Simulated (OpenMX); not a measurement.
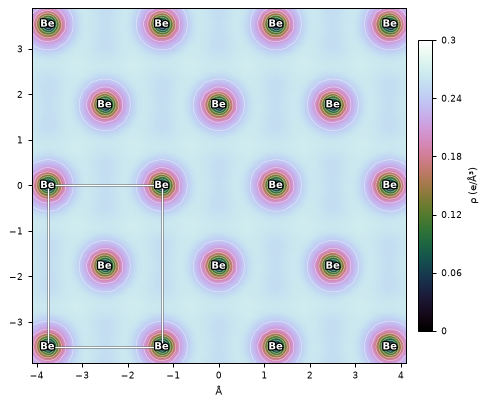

*Be. Valence electron density on the (11̄0) plane of the conventional cell.*

Space group Im-3m; a structure from a database of computed crystals, not necessarily the ambient phase.

Theory: OpenMX Kohn-Sham DFT of a periodic cell, PBE, OpenMX 2013 PBE set in OpenMX 3.8.5.

The density is the valence pseudo-density of a pseudopotential calculation; it isn't the true density close to the nuclei.

Q: Interpret the plot.

A:
- The plane passes through Be nuclei.
- Be–Be (2.17 Å): the density is about 0.27 e/Å³ at the midpoint.
- Between the atoms the lowest density in this plane is 0.25 e/Å³.

Time and hardware: the PBE single point behind this took 43 s (wall time) on one thread of Arm Neoverse V2. The host was shared with other jobs, which can slow a run.
